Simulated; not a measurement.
# Structure of Cu

Cu (space group P2/m, No. 10), with a = 11.570 Å, b = 2.256 Å, c = 22.223 Å and β = 101.9°. The picture shows the structure after relaxing cell and atoms with PBEsol.

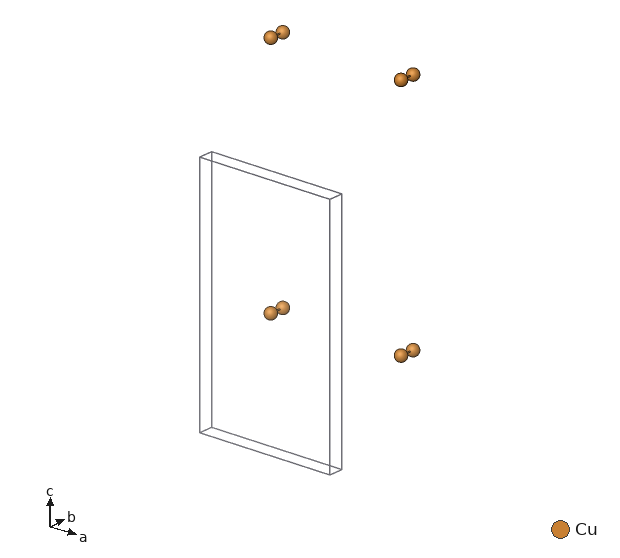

The frame is the conventional cell.

Around each Cu lie two Cu, in a straight line, 2.26 Å away.

The conventional cell holds 1 formula unit in 567.6 Å³, which makes a density of 0.19 g/cm³. Cu normally takes another structure (Fm3̄m).

The underlying crystal structure is not the ambient form of Cu, or its cell was measured under non-ambient conditions.

Cost of the run (cell relaxation, PBEsol, Cu, 1 atom, k-mesh 4×18×2, cutoff 1251.7 eV): 6.4 min of wall time on 4 threads of Intel Xeon at 2.50GHz (Skylake/Cascade Lake), shared host.
